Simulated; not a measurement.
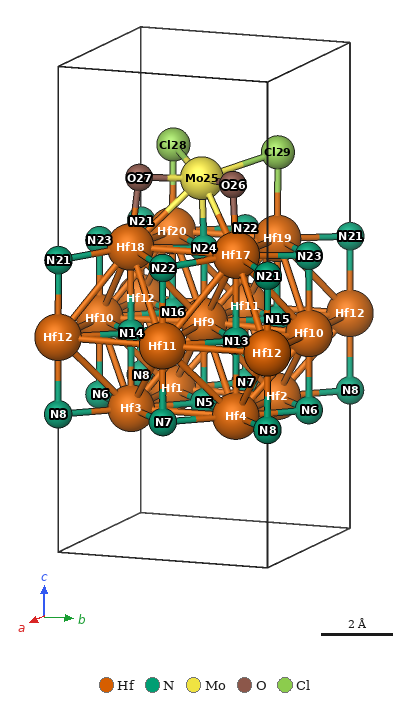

Fig. 1: The structure as given in the input (ball-and-stick view of the cell of the calculation, with the vacuum cut short, seen slightly off an axis; atoms are numbered from 1 in the order of the input). An atom can appear more than once, as a periodic image.

## Hf$_{12}$MoN$_{12}$Cl$_{2}$O$_{2}$: single-point calculation (part 1 of 2)

The run: single-point calculation of Hf$_{12}$MoN$_{12}$Cl$_{2}$O$_{2}$ (slab, 29 atoms in the cell). Method and program: DFT PBE+D3(BJ), scalar-relativistic, plane waves, PAW, no spin polarisation.

The structure derives from an entry of the Crystallography Open Database. It belongs to a series of runs on one base structure; here: the whole at its places in the relaxed adsorbed structure. Figures and captions count atoms from 1; the log counts them from 0 in places.

The input
```yaml
crystal:
  lattice:
    - [6.3878118647, 0.0, 0.0]
    - [0.0, 6.3878118647, 0.0]
    - [0.0, 0.0, 25.0291650865]
  atoms:
    - { symbol: Hf, position: [0.25, 0.25, 0.3196271219] }
    - { symbol: Hf, position: [0.25, 0.75, 0.3196271219] }
    - { symbol: Hf, position: [0.75, 0.25, 0.3196271219] }
    - { symbol: Hf, position: [0.75, 0.75, 0.3196271219] }
    - { symbol: "N", position: [0.5, 0.5, 0.3196271219] }
    - { symbol: "N", position: [0.5, 0.0, 0.3196271219] }
    - { symbol: "N", position: [0.0, 0.5, 0.3196271219] }
    - { symbol: "N", position: [0.0, 0.0, 0.3196271219] }
    - { symbol: Hf, position: [0.5005476218, 0.5001153813, 0.4129321795] }
    - { symbol: Hf, position: [0.496638476, 5.41261e-05, 0.408125555] }
    - { symbol: Hf, position: [0.0037059492, 0.5000588768, 0.4080657005] }
    - { symbol: Hf, position: [0.0010447347, -0.0001471976, 0.4086986199] }
    - { symbol: "N", position: [0.7507572985, 0.7510654478, 0.4067238005] }
    - { symbol: "N", position: [0.7506255299, 0.2490518907, 0.4066284391] }
    - { symbol: "N", position: [0.2508570083, 0.749116525, 0.4085775902] }
    - { symbol: "N", position: [0.2509105093, 0.2509773815, 0.4085350481] }
    - { symbol: Hf, position: [0.7510445482, 0.7526618543, 0.505706795] }
    - { symbol: Hf, position: [0.7512271512, 0.2475813686, 0.5060426344] }
    - { symbol: Hf, position: [0.2485025589, 0.7514576465, 0.5019428462] }
    - { symbol: Hf, position: [0.2482080823, 0.2487757967, 0.5019827103] }
    - { symbol: "N", position: [-0.0023470964, 0.0003559747, 0.4975614144] }
    - { symbol: "N", position: [0.0008899603, 0.5000332669, 0.4976585981] }
    - { symbol: "N", position: [0.501712553, 0.0003460369, 0.4979198661] }
    - { symbol: "N", position: [0.4996888887, 0.4996737088, 0.4974136814] }
    - { symbol: Mo, position: [0.5332540275, 0.5019060165, 0.5800974831] }
    - { symbol: O, position: [0.7237273588, 0.7250767883, 0.5854398168] }
    - { symbol: O, position: [0.7225572738, 0.2769839123, 0.5854912534] }
    - { symbol: Cl, position: [0.2421205261, 0.2512733268, 0.6011599279] }
    - { symbol: Cl, position: [0.2422466969, 0.7509397727, 0.6011764216] }
basis:
  ecutwfc: 420
kpoints:
  mp_grid: { grid: [3, 3, 1] }
hamiltonian:
  xc: pbe
  dispersion: d3bj
scf:
  occupations: { method: gaussian, width: 0.1 }
output:
  forces: true
  eigenvalues: true
  write_density: true
  volumetric_format: npy
efield:
  axis: 3
  dipole_correction: true
  ramp_width: 0.04
```

Launched with:
```bash
dft run input.yaml --threads 4 --pin off --max-ram 10240MiB --backend cpu --events-out ev --progress --plain --runs-dir out
```

Output
```
Engine: dft, aarch64-unknown-linux-gnu
Pseudopotentials: kind: paw
Pseudopotential: Hf, paw, valence charge 26, recommended cutoff 420 eV (normal), Hf.paw
Pseudopotential: N, paw, valence charge 5, recommended cutoff 420 eV (normal), N.paw
Pseudopotential: Mo, paw, valence charge 14, recommended cutoff 420 eV (normal), Mo.paw
Pseudopotential: O, paw, valence charge 6, recommended cutoff 420 eV (normal), O.paw
Pseudopotential: Cl, paw, valence charge 7, recommended cutoff 420 eV (normal), Cl.paw
Functional definition: PBE
  parameter kappa = 0.804
  parameter beta = 0.06672455060314922
  exchange = pbe_x(kappa = kappa, mu = beta*pi^2/3)
  correlation = pbe_c(beta = beta)
Crystal: 29 atoms, lattice volume = 1021.294 Å³
Basis set: ecut = 420 eV, 19983 PW (Γ), exchange–correlation on 90×90×360 points (8 copies of the dense FFT grid, shifted against one another)
Bands: 248, of which v1, the nominal top of the filled ones, is band 206 counted from 1 (205 counted from 0)
Symmetry: 1 space group operations
Space group: P1 (ITA 1), of the structure as read, at distance tolerance 1.0e-4 Å
k-points: 5 of 9 (time reversal used)
Non-local potential: Hf, projectors of the file, l = 0: 3, l = 1: 2, l = 2: 2, l = 3: 3
Non-local potential: N, projectors of the file, l = 0: 2, l = 1: 2, l = 2: 1
Non-local potential: Mo, projectors of the file, l = 0: 3, l = 1: 2, l = 2: 2, l = 3: 1
Non-local potential: O, projectors of the file, l = 0: 2, l = 1: 2, l = 2: 1
Non-local potential: Cl, projectors of the file, l = 0: 2, l = 1: 2, l = 2: 2
PAW form: soft (Blöchl's): semilocal exchange-correlation on the pseudo side does not see the compensation charge
PAW one-centre angular grid: Hf, 590 points (default); XC on 64 Gauss nodes
PAW one-centre angular grid: N, 110 points (default); XC on 64 Gauss nodes
PAW one-centre angular grid: Mo, 590 points (default); XC on 64 Gauss nodes
PAW one-centre angular grid: O, 110 points (default); XC on 64 Gauss nodes
PAW one-centre angular grid: Cl, 110 points (default); XC on 64 Gauss nodes
Initial density: superposition of atomic densities (neutral atoms: chi_scale 0, normalization atom), corrected by the library's trained network
Initial wavefunctions: pseudopotential atomic-orbital guess
Functional: x = pbe(κ = 0.804, μ = 0.2195149727645171), c = pbe(β = 0.06672455060314922)
SCF iter   1: F=—  HF=-201560.523568 eV  |F-HF|=—  |Δ(HF+E_count)|=         —  Δρ=4.91e-3  dr2=1.56e0  ethr=1.77e-3  p=-0.361 e·Å  D=-6.40e-2 V/Å  ΔV_dip=1.60 eV  dr2_dipole=6.65e-1  V_vac-E_F(+/−)=4.43/2.82 eV  ⟨swp⟩=6.4  Hψ=4886  notcnv=0  defer=42
efield: sawtooth ramp at fractional position 0.9404 (placed from the atoms, in the widest stretch of the axis that holds none; the zero of the levels goes with the place), width 0.0400; the density the first Hamiltonian is built on has a dipole p = -0.361 e·Å; the dipole correction subtracts the counter field D = -6.40e-2 V/Å, which shifts the + side's vacuum level by +1.60 eV against the − side's; the planar-averaged density in the ramp window peaks in size at 1.8e-5 e/Å³
preconditioner: auto → LDOS  [metal: Δε(μ)=0.035 eV  Ē_g=16.865 eV  σ=0.100 eV  W_gap=0.19  n_scr=246 (ndim 8)  ℏωp=22.7 eV  f_vac=0.612  D(μ)=9.27/eV (n_scr^D=38)  β→1.0]
SCF iter   2: F=—  HF=-201560.483010 eV  |F-HF|=—  |Δ(HF+E_count)|=   4.06e-2  Δρ=3.96e-3  dr2=2.69e-1  ethr=3.77e-4  p=-0.502 e·Å  D=-8.89e-2 V/Å  ΔV_dip=2.22 eV  dr2_dipole=3.92e-3  V_vac-E_F(+/−)=4.86/2.64 eV  ⟨swp⟩=2.0  Hψ=1996  notcnv=0  defer=169
SCF iter   3: F=—  HF=-201560.450099 eV  |F-HF|=—  |Δ(HF+E_count)|=   3.29e-2  Δρ=1.85e-3  dr2=8.67e-2  ethr=6.52e-5  p=-0.484 e·Å  D=-8.57e-2 V/Å  ΔV_dip=2.14 eV  dr2_dipole=2.39e-2  V_vac-E_F(+/−)=4.76/2.62 eV  ⟨swp⟩=2.4  Hψ=2058  notcnv=0  defer=169
SCF iter   4: F=—  HF=-201560.438981 eV  |F-HF|=—  |Δ(HF+E_count)|=   1.11e-2  Δρ=4.52e-4  dr2=1.03e-2  ethr=2.10e-5  p=-0.503 e·Å  D=-8.90e-2 V/Å  ΔV_dip=2.23 eV  dr2_dipole=5.01e-3  V_vac-E_F(+/−)=4.79/2.56 eV  ⟨swp⟩=2.6  Hψ=1918  notcnv=0  defer=169
SCF iter   5: F=—  HF=-201560.438153 eV  |F-HF|=—  |Δ(HF+E_count)|=   8.28e-4  Δρ=2.25e-4  dr2=1.24e-3  ethr=2.51e-6  p=-0.520 e·Å  D=-9.21e-2 V/Å  ΔV_dip=2.31 eV  dr2_dipole=4.43e-5  V_vac-E_F(+/−)=4.82/2.51 eV  ⟨swp⟩=2.4  Hψ=1939  notcnv=0  defer=169
SCF iter   6: F=—  HF=-201560.438033 eV  |F-HF|=—  |Δ(HF+E_count)|=   1.21e-4  Δρ=9.55e-5  dr2=2.87e-4  ethr=3.01e-7  p=-0.527 e·Å  D=-9.34e-2 V/Å  ΔV_dip=2.34 eV  dr2_dipole=7.91e-6  V_vac-E_F(+/−)=4.82/2.48 eV  ⟨swp⟩=2.6  Hψ=2289  notcnv=0  defer=169
SCF iter   7: F=—  HF=-201560.438065 eV  |F-HF|=—  |Δ(HF+E_count)|=   3.20e-5  Δρ=4.72e-5  dr2=8.00e-5  ethr=6.97e-8  p=-0.532 e·Å  D=-9.43e-2 V/Å  ΔV_dip=2.36 eV  dr2_dipole=5.65e-7  V_vac-E_F(+/−)=4.82/2.46 eV  ⟨swp⟩=2.6  Hψ=2312  notcnv=0  defer=169
SCF iter   8: F=—  HF=-201560.437789 eV  |F-HF|=—  |Δ(HF+E_count)|=   2.75e-4  Δρ=1.77e-5  dr2=1.01e-5  ethr=1.94e-8  p=-0.535 e·Å  D=-9.48e-2 V/Å  ΔV_dip=2.37 eV  dr2_dipole=1.21e-6  V_vac-E_F(+/−)=4.82/2.45 eV  ⟨swp⟩=2.6  Hψ=2370  notcnv=0  defer=169
SCF iter   9: F=—  HF=-201560.437793 eV  |F-HF|=—  |Δ(HF+E_count)|=   3.31e-6  Δρ=8.75e-6  dr2=3.83e-6  ethr=2.45e-9  p=-0.535 e·Å  D=-9.49e-2 V/Å  ΔV_dip=2.37 eV  dr2_dipole=6.73e-7  V_vac-E_F(+/−)=4.82/2.44 eV  ⟨swp⟩=2.6  Hψ=1965  notcnv=0  defer=169
SCF iter  10: F=—  HF=-201560.437793 eV  |F-HF|=—  |Δ(HF+E_count)|=   3.88e-7  Δρ=4.02e-6  dr2=2.93e-7  ethr=9.31e-10  p=-0.536 e·Å  D=-9.49e-2 V/Å  ΔV_dip=2.37 eV  dr2_dipole=6.87e-9  V_vac-E_F(+/−)=4.82/2.44 eV  ⟨swp⟩=2.2  Hψ=1730  notcnv=0  defer=169
SCF iter  11: F=-201560.437793 eV  HF=-201560.437793 eV  |F-HF|=1.32e-7  |Δ(HF+E_count)|=   3.19e-7  Δρ=1.81e-6  dr2=6.00e-8  ethr=2.43e-11  p=-0.536 e·Å  D=-9.49e-2 V/Å  ΔV_dip=2.38 eV  dr2_dipole=8.85e-9  V_vac-E_F(+/−)=4.82/2.44 eV  ⟨swp⟩=17.8  Hψ=7783  notcnv=0
SCF 1 converged in 11 iterations: F = -201560.437793 eV  dr2 = 6.00e-8
  greatest PAW one-centre occupation: 0.998 electrons in one spin orbital (limit 2), on the Hf atom at site 17 (counted from 0), in its partial waves of l = 0
```

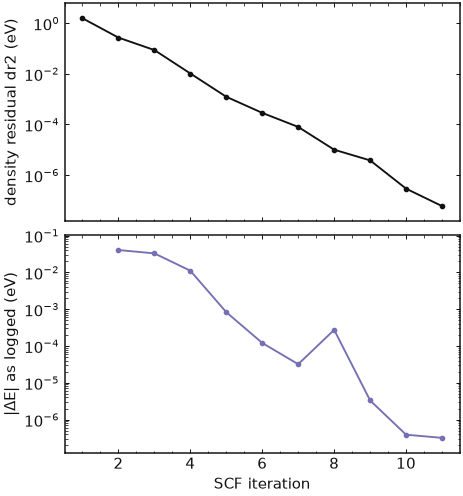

Fig. 2: Convergence of the self-consistent field: density residual dr2 and size of the energy change against the SCF iteration. The residual falls at every step.

```
SCF converged after 11 iterations
Free energy (F): -201560.437793 eV
Harris-Foulkes:  -201560.437793 eV  (|F-HF|=1.32e-7)
Internal energy: -201560.394033 eV  (E = F + TS)
E sigma→0 (E₀):  -201560.415913 eV
Entropy (-TS):   -0.043761 eV (-1.509 meV/atom)
Fermi energy:    4.715945 eV
Dipole field:    D = -0.094836 V/Å  (p = -0.535255 e·Å, saw-weighted, corrected)
Work function:   Φ+ = 4.8167 eV   Φ− = 2.4430 eV
Levels:          The Fermi level and band energies are counted from a zero that moves with the ramp; work functions are not
--- Per-component energies (eV) ---
  E_band       = -5315.991190
  E_kinetic    = 7756.983356
  E_local      = -811054.467492  (includes V_loc(G=0)·N_el)
  E_nonlocal   = -14085.991590
  E_hartree    = 400111.796968
  E_xc         = -4870.156470
  E_vxc        = -4778.574565  (∫ρ·V_xc dr)
  E_paw        = -89487.092614  (= ΣΔE_a)
  E_vpaw       = 16654.139127  (= ΣTr[D̂ρ^β])
  E_aug_tail   = 0.006126  (compensation charges beyond the density's cutoff)
  E_efield     = 0.025381  (sawtooth field / dipole correction)
  E_vefield    = -31.738310  (∫n·V_field dr)
  E_ewald      = 310075.913942
  E_disp       = -7.411640  (pairwise vdW)
  E_smearing   = -0.043761  (= −TS)
  E_closure    = -0.000000  (closes the sum)
  Σ components = -201560.437793   (vs F -201560.437793, Δ=0.00e0)
--- Forces (eV/Å), atoms counted from 1 ---
  atom   1  Hf    -0.17672788    -0.20477639     1.35861161
  atom   2  Hf    -0.18093670     0.20327986     1.36558738
  atom   3  Hf     0.20439994    -0.16088781     0.95868467
  atom   4  Hf     0.21137234     0.16280651     0.98422650
  atom   5  N      0.02147110    -0.00009814    -0.45630476
  atom   6  N      0.19244011     0.00741642    -1.55054634
  atom   7  N     -0.22715947    -0.00816185    -1.58633020
  atom   8  N     -0.04612651     0.00367043    -1.07941565
  atom   9  Hf    -0.00629591    -0.00380126    -0.00372497
  atom  10  Hf     0.00781233    -0.00174222     0.00023315
  atom  11  Hf    -0.00182656     0.00632184     0.00992350
  atom  12  Hf     0.00511940     0.01139656    -0.00185318
  atom  13  N     -0.00199454    -0.00097589    -0.01329387
  atom  14  N      0.00498480    -0.00293225     0.00388577
  atom  15  N     -0.00222949    -0.00316807    -0.00359681
  atom  16  N     -0.00280027    -0.00017354     0.00311430
  atom  17  Hf     0.00424313     0.00078008     0.00692099
  atom  18  Hf     0.00187049    -0.00416484    -0.00223202
  atom  19  Hf    -0.00441258    -0.00154632     0.00185627
  atom  20  Hf    -0.00097988     0.00028277    -0.00370357
  atom  21  N      0.00289018    -0.00494120    -0.00215704
  atom  22  N     -0.01007006    -0.00034691    -0.00082454
  atom  23  N     -0.00228765     0.00319545    -0.00152015
  atom  24  N      0.00045786     0.00592722    -0.00464275
  atom  25  Mo    -0.01376227    -0.00434389     0.00700218
  atom  26  O      0.01056549     0.02390492     0.00176227
  atom  27  O      0.01790419    -0.02648524    -0.00063340
  atom  28  Cl    -0.00341568    -0.00305506     0.00482219
  atom  29  Cl    -0.00451752     0.00261936     0.00412725
  max |Σ_I F_I| component: 2.12e-5 eV/Å
--- Band table (eV; the first three rows and the last of 5) ---
  k-point 0: bands = ["-58.2622", "-58.2413", "-58.2410", "-58.2217", "-58.0589", "-58.0355", "-58.0256", "-57.9235", "-57.8979", "-57.8741", "-57.7705", "-57.7668", "-57.5648", "-31.9298", "-31.8682", "-31.5414", "-27.3489", "-27.3397", "-27.3377", "-27.2868", "-27.2827", "-27.1889", "-27.1861", "-27.1205", "-27.1075", "-27.0440", "-27.0014", "-26.9788", "-26.9626", "-26.9456", "-26.9224", "-26.7978", "-26.7910", "-26.7694", "-26.7605", "-26.7589", "-26.7291", "-26.6979", "-26.6898", "-26.6816",
      "-26.6443", "-26.6138", "-26.5742", "-26.5420", "-26.4954", "-26.4630", "-26.4480", "-26.4450", "-26.4381", "-26.4194", "-26.4127", "-26.3888", "-13.9696", "-13.8293", "-12.2457", "-11.6480", "-11.5257", "-11.4619", "-11.2335", "-11.1241", "-10.8573", "-10.5472", "-10.5357", "-10.4946", "-10.1473", "-10.0428", "-9.8442", "-9.5131", "-8.2428", "-8.2381", "-8.2374", "-8.2192", "-8.2152", "-8.2111", "-8.2104", "-8.2057", "-8.2047", "-8.2008", "-8.1974", "-8.1886",
      "-8.1849", "-8.1839", "-8.1694", "-8.1691", "-8.1610", "-8.1603", "-8.1537", "-8.1511", "-8.1360", "-8.1358", "-8.1130", "-8.1130", "-8.0851", "-8.0842", "-8.0075", "-7.9988", "-7.9948", "-7.9892", "-7.9847", "-7.9820", "-7.9780", "-7.9758", "-7.9734", "-7.9716", "-7.9628", "-7.9572", "-7.9560", "-7.9503", "-7.9392", "-7.9368", "-7.9337", "-7.9329", "-7.9325", "-7.9320", "-7.9278", "-7.9190", "-7.9013", "-7.8402", "-7.8358", "-7.8334",
      "-7.8330", "-7.8135", "-7.8112", "-7.8097", "-7.8028", "-7.8019", "-7.7997", "-7.7959", "-7.7918", "-7.7911", "-7.7880", "-7.7833", "-7.7808", "-7.7666", "-7.7649", "-7.7602", "-7.7233", "-7.7169", "-7.7168", "-7.6993", "-7.6877", "-7.6807", "-7.6780", "-7.6769", "-7.6762", "-7.6728", "-7.6721", "-7.6625", "-7.6459", "-7.6183", "-7.6180", "-7.5648", "-3.4571", "-3.3960", "-3.3951", "-3.3639", "-2.6379", "-2.6373", "-1.7811", "-1.5248",
      "-1.4443", "-1.3270", "-1.2910", "-1.2790", "-1.1155", "-1.0444", "-0.9696", "-0.8656", "-0.8401", "-0.7578", "-0.7420", "-0.6986", "-0.6975", "-0.6252", "-0.5421", "-0.4096", "-0.3031", "-0.2545", "-0.2463", "-0.1536", "-0.1351", "-0.0719", "0.0405", "0.1343", "0.4529", "0.6019", "0.7194", "1.0050", "1.0244", "1.0648", "1.0731", "1.1803", "1.2451", "1.5081", "1.5669", "1.5931", "1.6372", "1.8431", "2.0797", "2.0817",
      "2.2692", "2.6547", "2.9803", "3.0984", "3.7721", "4.1886", "4.3464", "4.6733", "5.4173", "5.7269", "5.7453", "5.8835", "5.9055", "6.0630", "6.2683", "6.3584", "6.9795", "7.0449", "7.0797", "7.1793", "7.2447", "7.3597", "7.3859", "7.4363", "7.5354", "7.6101", "7.6180", "7.6852", "7.7587", "7.8322", "7.8361", "7.8940", "7.9366", "8.0282", "8.0796", "8.1557", "8.2006", "8.2083", "8.3571", "8.3601",
      "8.4027", "8.4221", "8.4630", "8.4953", "8.5123", "8.5722", "8.8706", "8.9598"]
```

Time and hardware: the PBE+D3(BJ) single point behind this (29 atoms in its input) needed 72 s of wall time on 4 threads of Arm Neoverse V1, with a peak memory of 4.5 GiB. The host was shared, and the program was a development build.
